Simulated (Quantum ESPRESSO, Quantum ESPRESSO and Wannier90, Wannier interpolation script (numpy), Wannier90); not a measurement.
# Os: intrinsic spin Hall effect

How well does Os turn a charge current into a spin current?

Main program and level: Quantum ESPRESSO and Wannier90; PBE, plane waves, spinors with spin–orbit coupling; Wannier interpolation.

## 1. The structure

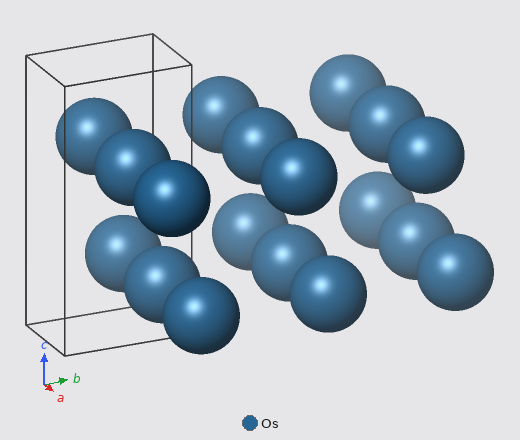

Start, viewed slightly off an axis; osmium blue. 3×3×1 cells are drawn.

The cell is taken from the Crystallography Open Database. 

## 2. The state with spin–orbit coupling

A spin Hall current needs spin–orbit coupling here, so the states are spinors from the start. The run fixes the density and the energy scale for the windows of the Wannier step.

File scf.in:

```
&control
  calculation = 'scf', prefix = 'w', outdir = './tmp', pseudo_dir = './pseudo'
/
&system
  ibrav = 0, nat = 2, ntyp = 1
  ecutwfc = 63
  occupations = 'smearing', smearing = 'fd', degauss = 0.003675
  nbnd = 55
  noncolin = .true., lspinorb = .true.
/
&electrons
  conv_thr = 1e-09, mixing_beta = 0.4, mixing_mode = 'plain', electron_maxstep = 100
/
CELL_PARAMETERS angstrom
 2.73410000 0.00000000 0.00000000
 -1.36705000 2.36780006 0.00000000
 0.00000000 0.00000000 4.31970000
ATOMIC_SPECIES
 Os 1.0 Os.upf
ATOMIC_POSITIONS crystal
 Os 0.33333333 0.66666667 0.25000000
 Os 0.66666667 0.33333333 0.75000000
K_POINTS automatic
 9 9 5 0 0 0
```

Run with:

```bash
$ OMP_NUM_THREADS=1 mpirun -n 4 pw.x -nk 4 -in scf.in > scf.out
```

The program printed:

```text
[excerpt: banner, timings and solver notes left out]
Program PWSCF v.7.5 starts
     bravais-lattice index     =            0
     lattice parameter (alat)  =       5.1667  a.u.
     unit-cell volume          =     188.7164 (a.u.)^3
     number of atoms/cell      =            2
     number of atomic types    =            1
     number of electrons       =        32.00
     number of Kohn-Sham states=           55
     kinetic-energy cutoff     =      63.0000  Ry
     charge density cutoff     =     252.0000  Ry
     scf convergence threshold =      1.0E-09
     mixing beta               =       0.4000
     number of iterations used =            8  plain     mixing
     Exchange-correlation= PBE
                           (   1   4   3   4   0   0   0)
     Non magnetic calculation with spin-orbit
     celldm(1)=   5.166700  celldm(2)=   0.000000  celldm(3)=   0.000000
     celldm(4)=   0.000000  celldm(5)=   0.000000  celldm(6)=   0.000000
     crystal axes: (cart. coord. in units of alat)
               a(1) = (   1.000000   0.000000   0.000000 )
               a(2) = (  -0.500000   0.866025   0.000000 )
               a(3) = (   0.000000   0.000000   1.579935 )
     reciprocal axes: (cart. coord. in units 2 pi/alat)
               b(1) = (  1.000000  0.577350 -0.000000 )
               b(2) = (  0.000000  1.154701  0.000000 )
               b(3) = (  0.000000 -0.000000  0.632937 )
     PseudoPot. # 1 for Os read from file:
     ./pseudo/Os.upf
     Pseudo is Norm-conserving + core correction, Zval = 16.0
     Generated using ONCVPSP code by D. R. Hamann
     atomic species   valence    mass     pseudopotential
     Os               16.00     1.00000     Os( 1.00)
     24 Sym. Ops., with inversion, found (12 have fractional translation)
   Cartesian axes
     site n.     atom                  positions (alat units)
         1        Os     tau(   1) = (  -0.0000000   0.5773503   0.3949837  )
         2        Os     tau(   2) = (   0.5000000   0.2886751   1.1849512  )
     number of k points=    36  Fermi-Dirac smearing, width (Ry)=  0.0037
                       cart. coord. in units 2pi/alat
        k(    1) = (   0.0000000   0.0000000   0.0000000), wk =   0.0024691
        k(    2) = (   0.0000000   0.0000000   0.1265875), wk =   0.0049383
        k(    3) = (   0.0000000   0.0000000   0.2531750), wk =   0.0049383
        k(    4) = (   0.0000000   0.1283001   0.0000000), wk =   0.0148148
        k(    5) = (   0.0000000   0.1283001   0.1265875), wk =   0.0296296
        k(    6) = (   0.0000000   0.1283001   0.2531750), wk =   0.0296296
        k(    7) = (   0.0000000   0.2566001   0.0000000), wk =   0.0148148
[... cut ...]
   -16.6209 -16.6209 -16.5593 -16.5593 -16.3891 -16.3891 -16.3088 -16.3088
    19.7091  19.7091  20.7224  20.7224  20.9341  20.9341  21.5971  21.5971
    22.6134  22.6134  22.8938  22.8938  24.9924  24.9924  27.5743  27.5743
    28.0475  28.0475  28.3966  28.3966  31.5818  31.5818  31.6387  31.6387
    33.3194  33.3194  39.8038  39.8038  40.3987  40.3987  41.4930  41.4930
    42.0976  42.0976  42.3200  42.3200  42.5999  42.5999  50.6664
          k = 0.3333 0.5774 0.1266 (  1599 PWs)   bands (ev):
   -60.0683 -60.0683 -60.0683 -60.0683 -28.5605 -28.5605 -28.5580 -28.5580
   -16.7186 -16.7186 -16.5484 -16.5484 -16.3846 -16.3846 -16.2179 -16.2179
    20.0423  20.0423  20.5743  20.5743  20.7859  20.7859  21.6274  21.6274
    22.6687  22.6687  22.7995  22.7995  24.8371  24.8371  27.1510  27.1510
    27.8435  27.8435  28.0365  28.0365  32.1302  32.1302  32.1914  32.1914
    34.6358  34.6358  38.6208  38.6208  38.8834  38.8834  39.7857  39.7857
    43.1705  43.1705  44.1110  44.1110  44.5272  44.5272  50.4147
          k = 0.3333 0.5774 0.2532 (  1581 PWs)   bands (ev):
   -60.0682 -60.0682 -60.0682 -60.0682 -28.5625 -28.5625 -28.5583 -28.5583
   -16.8151 -16.8151 -16.5493 -16.5493 -16.3771 -16.3771 -16.1130 -16.1130
    20.3465  20.3465  20.5317  20.5317  20.8603  20.8603  21.5229  21.5229
    22.7280  22.7280  22.7776  22.7776  24.6291  24.6291  25.5528  25.5528
    27.9172  27.9172  28.0056  28.0056  33.7056  33.7056  33.9019  33.9019
    36.2965  36.2965  36.5617  36.5617  36.7499  36.7499  38.4280  38.4280
    45.4356  45.4356  45.6477  45.6477  45.9510  45.9510  48.4682
     the Fermi energy is    26.4724 ev
!    total energy              =    -405.50168886 Ry
     estimated scf accuracy    <          2.2E-10 Ry
     smearing contrib. (-TS)   =      -0.00075709 Ry
     internal energy E=F+TS    =    -405.50093176 Ry
     The total energy is F=E-TS. E is the sum of the following terms:
     one-electron contribution =     -43.06427991 Ry
     hartree contribution      =      45.22558989 Ry
     xc contribution           =     -82.90258116 Ry
     ewald contribution        =    -324.75966059 Ry
     convergence has been achieved in   8 iterations
     XML data file, charge density, pseudopotentials, collected wavefunctions
     Called by init_run:
     Called by electrons:
     Called by c_bands:
     Called by *egterg:
     Called by h_psi:
                                        0.00s GPU  (     308 calls)
     General routines
     Parallel routines
=------------------------------------------------------------------------------=
   JOB DONE.
=------------------------------------------------------------------------------=
=------------------------------------------------------------------------------=
   JOB DONE.
=------------------------------------------------------------------------------=
```

The job ended after 22 s (4 MPI ranks of Intel Xeon Platinum 8559C (Emerald Rapids), shared host).

Numbers from this step:

```yaml
fermi_energy: 26.47 eV
```

The run, held to time reversal, converged; its Fermi energy lies at 26.47 eV on this program's zero.

## 3. Reference path

A path that lies mostly off the mesh serves as the test of the interpolation.

File bands.in:

```
&control
  calculation = 'bands', prefix = 'w', outdir = './tmp', pseudo_dir = './pseudo', verbosity = 'low'
/
&system
  ibrav = 0, nat = 2, ntyp = 1
  ecutwfc = 63
  occupations = 'smearing', smearing = 'fd', degauss = 0.003675
  nbnd = 55
  noncolin = .true., lspinorb = .true.
/
&electrons
  conv_thr = 1e-09, mixing_beta = 0.4, mixing_mode = 'plain', electron_maxstep = 100, diago_full_acc = .true.
/
CELL_PARAMETERS angstrom
 2.73410000 0.00000000 0.00000000
 -1.36705000 2.36780006 0.00000000
 0.00000000 0.00000000 4.31970000
ATOMIC_SPECIES
 Os 1.0 Os.upf
ATOMIC_POSITIONS crystal
 Os 0.33333333 0.66666667 0.25000000
 Os 0.66666667 0.33333333 0.75000000
K_POINTS crystal_b
6
 0.00000000 0.00000000 0.00000000 10
 0.50000000 0.00000000 0.00000000 10
 0.33333333 0.33333333 0.00000000 10
 0.00000000 0.00000000 0.00000000 10
 0.00000000 0.00000000 0.50000000 10
 0.50000000 0.00000000 0.50000000 10
```

Run with:

```bash
$ OMP_NUM_THREADS=1 mpirun -n 4 pw.x -nk 4 -in bands.in > bands.out
```

The program printed:

```text
[excerpt: banner, timings and solver notes left out]
[banner, memory and clock lines left out]
     bravais-lattice index     =            0
     lattice parameter (alat)  =       5.1667  a.u.
     unit-cell volume          =     188.7164 (a.u.)^3
     number of atoms/cell      =            2
     number of atomic types    =            1
     number of electrons       =        32.00
     number of Kohn-Sham states=           55
     kinetic-energy cutoff     =      63.0000  Ry
     charge density cutoff     =     252.0000  Ry
     Exchange-correlation= PBE
[...]
-60.0757 -60.0757 -60.0757 -60.0757 -28.5425 -28.5425 -28.5425 -28.5425
   -16.7312 -16.7312 -16.7312 -16.7312 -16.1019 -16.1019 -16.1019 -16.1019
    18.7850  18.7850  18.7850  18.7850  20.8907  20.8907  20.8907  20.8907
    24.9866  24.9866  24.9866  24.9866  26.0828  26.0828  26.0828  26.0828
    28.6561  28.6561  28.6561  28.6561  29.6541  29.6541  29.6541  29.6541
    35.4009  35.4009  35.4009  35.4009  42.0758  42.0758  42.0758  42.0758
    43.1337  43.1337  43.1337  43.1337  47.0885  47.0885  47.0885
     XML data file, pseudopotentials, collected wavefunctions
                                        0.00s GPU  (     391 calls)
                                        0.00s GPU  (     391 calls)
```

Elapsed: 18 s, on 4 MPI ranks; 71 s of CPU time.

## 4. Non-self-consistent run

This interface needs every point of a uniform mesh, without symmetry, and many empty states for the outer window.

File nscf.in:

```
&control
  calculation = 'nscf', prefix = 'w', outdir = './tmp', pseudo_dir = './pseudo', verbosity = 'low'
/
&system
  ibrav = 0, nat = 2, ntyp = 1
  ecutwfc = 63
  occupations = 'smearing', smearing = 'fd', degauss = 0.003675
  nbnd = 90
  noncolin = .true., lspinorb = .true.
  nosym = .true., noinv = .true.
/
&electrons
  conv_thr = 1e-09, mixing_beta = 0.4, mixing_mode = 'plain', electron_maxstep = 100, diago_full_acc = .true.
/
CELL_PARAMETERS angstrom
 2.73410000 0.00000000 0.00000000
 -1.36705000 2.36780006 0.00000000
 0.00000000 0.00000000 4.31970000
ATOMIC_SPECIES
 Os 1.0 Os.upf
ATOMIC_POSITIONS crystal
 Os 0.33333333 0.66666667 0.25000000
 Os 0.66666667 0.33333333 0.75000000
K_POINTS crystal
108
 0.0000000000 0.0000000000 0.0000000000 0.00925926
 0.0000000000 0.0000000000 0.3333333333 0.00925926
 0.0000000000 0.0000000000 0.6666666667 0.00925926
 ... (the rest of the uniform mesh)
```

Run with:

```bash
$ OMP_NUM_THREADS=1 mpirun -n 4 pw.x -nk 4 -in nscf.in > nscf.out
```

The program printed:

```text
[excerpt: banner, timings and solver notes left out]
[banner, memory and clock lines left out]
     bravais-lattice index     =            0
     lattice parameter (alat)  =       5.1667  a.u.
     unit-cell volume          =     188.7164 (a.u.)^3
     number of atoms/cell      =            2
     number of atomic types    =            1
     number of electrons       =        32.00
     number of Kohn-Sham states=           90
     kinetic-energy cutoff     =      63.0000  Ry
     charge density cutoff     =     252.0000  Ry
[...]
Dense  grid:    12767 G-vectors     FFT dimensions: (  27,  27,  45)
     The potential is recalculated from file :
     ./tmp/w.save/charge-density
     Starting wfcs are   40 randomized atomic wfcs +   50 random wfcs
     Band Structure Calculation
     End of band structure calculation
     Number of k-points >= 100: set verbosity='high' to print the bands.
     the Fermi energy is    26.3813 ev
     (compare with:    26.4724 eV, computed in scf)
     XML data file, pseudopotentials, collected wavefunctions
                                        0.00s GPU  (     957 calls)
                                        0.00s GPU  (     957 calls)
```

Elapsed: 70 s, on 4 MPI ranks.

## 5. Overlaps, projections and spin matrices

Overlaps between neighbouring points give spreads and the position operator; the spin matrices serve the spin current.

File pw2wan.in:

```
&inputpp
  outdir = './tmp', prefix = 'w', seedname = 'w'
  write_mmn = .true., write_amn = .true., write_spn = .true., spn_formatted = .true.
/
```

Run with:

```bash
$ OMP_NUM_THREADS=1 mpirun -n 4 pw2wannier90.x -in pw2wan.in > pw2wannier90.out
```

The program printed:

```text
[excerpt: banner, timings and solver notes left out]
[banner, memory and clock lines left out]
     Reading nscf_save data
     ./tmp/w.save/
     IMPORTANT: XC functional enforced from input :
     Exchange-correlation= PBE
                           (   1   4   3   4   0   0   0)
     Any further DFT definition will be discarded
     Please, verify this is what you really want
     Reading collected, re-writing distributed wavefunctions
      Spin CASE ( non-collinear )
  Wannier mode is: standalone
  -----------------
  *** Reading nnkp
  -----------------
[...]
-0.000005    0.577353    0.394984  1  1  1    1.000000
[... cut ...]
  *** Compute  A projections
  Number of local k points =      108
  AMN calculated
  ---------------
  *** Compute  M
  ---------------
  Number of local k points =      108
  MMN calculated
  ------------------
  *** Compute  Spin
  ------------------
  Number of local k points =      108
  SPIN calculated
  *** Orbital terms are not computed
  *** SHC terms are not computed
  ----------------
  *** Write bands
  ----------------
  *** Plot info is not printed
  *** Parity info is not printed
  ------------
  *** Stop pp
  ------------
     Internal routines:
     Internal routines:
```

Run time: 22 s. Hardware: 4 MPI ranks.

## 6. Wannier90

The subspace is chosen for smoothness across the zone with the frozen states kept; with no localisation steps the functions are the projections of the trial orbitals on that subspace.

File w.win:

```
num_wann = 36
num_bands = 74
exclude_bands = 1-16
dis_win_max = 70.27
dis_froz_max = 29.47
dis_num_iter = 100
dis_conv_tol = 1e-7
dis_mix_ratio = 0.8
num_iter = 0
conv_tol = 1e-6
conv_window = 4
num_print_cycles = 50
guiding_centres = true
spinors = true
spn_formatted = true
write_u_matrices = true
begin projections
f=0.333333,0.666667,0.250000:s;p;d
f=0.666667,0.333333,0.750000:s;p;d
end projections
begin unit_cell_cart
ang
 2.73410000 0.00000000 0.00000000
 -1.36705000 2.36780006 0.00000000
 0.00000000 0.00000000 4.31970000
end unit_cell_cart
begin atoms_frac
Os 0.33333333 0.66666667 0.25000000
Os 0.66666667 0.33333333 0.75000000
end atoms_frac
mp_grid = 6 6 3
begin kpoints
 0.0000000000 0.0000000000 0.0000000000
 0.0000000000 0.0000000000 0.3333333333
 0.0000000000 0.0000000000 0.6666666667
 ... (the rest of the uniform mesh)
end kpoints
```

Run with:

```bash
$ OMP_NUM_THREADS=1 mpirun -n 4 wannier90.x w > wannier90.out
```

The program printed:

```text
[excerpt: banners, tables of k-points and intermediate centres left out]
                                    SYSTEM
                                    ------
                              Lattice Vectors (Ang)
                    a_1     2.734100   0.000000   0.000000
                    a_2    -1.367050   2.367800   0.000000
                    a_3     0.000000   0.000000   4.319700
                   Unit Cell Volume:      27.96488  (Ang^3)
                        Reciprocal-Space Vectors (Ang^-1)
                    b_1     2.298082   1.326798  -0.000000
                    b_2     0.000000   2.653596   0.000000
                    b_3     0.000000  -0.000000   1.454542
 *----------------------------------------------------------------------------*
 |   Site       Fractional Coordinate          Cartesian Coordinate (Ang)     |
 +----------------------------------------------------------------------------+
 | os   1   0.33333   0.66667   0.25000   |   -0.00000   1.57853   1.07993    |
 | os   2   0.66667   0.33333   0.75000   |    1.36705   0.78927   3.23977    |
 *----------------------------------------------------------------------------*
                                ------------
                                K-POINT GRID
[... cut ...]
  WF centre and spread   18  (  0.000006,  1.576146,  1.079925 )     0.91306198
  WF centre and spread   19  (  1.367043,  0.789271,  3.239775 )     1.99331277
  WF centre and spread   20  (  1.367043,  0.789271,  3.239775 )     1.99331277
  WF centre and spread   21  (  1.367057,  0.789263,  3.239775 )     2.17103259
  WF centre and spread   22  (  1.367057,  0.789263,  3.239775 )     2.17103259
  WF centre and spread   23  (  1.367063,  0.755520,  3.239775 )     2.17195897
  WF centre and spread   24  (  1.367063,  0.755520,  3.239775 )     2.17195897
  WF centre and spread   25  (  1.367056,  0.825292,  3.239775 )     2.17222615
  WF centre and spread   26  (  1.367056,  0.825292,  3.239775 )     2.17222615
  WF centre and spread   27  (  1.367050,  0.789267,  3.239775 )     0.89330038
  WF centre and spread   28  (  1.367050,  0.789267,  3.239775 )     0.89330038
  WF centre and spread   29  (  1.367044,  0.765293,  3.239775 )     0.91344004
  WF centre and spread   30  (  1.367044,  0.765293,  3.239775 )     0.91344004
  WF centre and spread   31  (  1.367051,  0.813578,  3.239775 )     0.91344266
  WF centre and spread   32  (  1.367051,  0.813578,  3.239775 )     0.91344266
  WF centre and spread   33  (  1.367047,  0.786880,  3.239775 )     0.91306244
  WF centre and spread   34  (  1.367047,  0.786880,  3.239775 )     0.91306244
  WF centre and spread   35  (  1.367044,  0.791654,  3.239775 )     0.91306198
  WF centre and spread   36  (  1.367044,  0.791654,  3.239775 )     0.91306198
  Sum of centres and spreads ( 24.606900, 42.620401, 77.754600 )    52.21935204
         Spreads (Ang^2)       Omega I      =    30.467484091
        ================       Omega D      =     0.039312705
                               Omega OD     =    21.712555214
    Final Spread (Ang^2)       Omega Total  =    52.219352010
 Writing checkpoint file w.chk... done
 *---------------------------------------------------------------------------*
 |                               PLOTTING                                    |
 *---------------------------------------------------------------------------*
 *===========================================================================*
 *===========================================================================*
 All done: wannier90 exiting
```

Wannier90's subspace iteration was stopped at its cap, which is common practice; the check of the interpolation is the first test of the model.

Read from the output:

```yaml
gauge_invariant_spread: 30.47 Å²
diagonal_spread: 0.03931 Å²
off_diagonal_spread: 21.71 Å²
total_spread: 52.22 Å²
```

(Part 1 of 2 ends here.)

[Logs and program files are shortened in this print: banners, set-up blocks, solver, clock and traceback lines can be left out without a mark of their own.]

[Logs are printed without paths, hosts, clocks, repeated set-up lines and the standing remarks that a program may print on its own settings, such as how far it seeks lower states.]

[Hosts, paths, dates, database ids (printed as entryN), source tags and the programs' standing remarks are cut or masked in the printed files.]

[Where a cell is said to come from a database of computed structures, the database is the Materials Project.]

[Lattice constants of own cells that a recipe calls measured were typed without a cited source.]
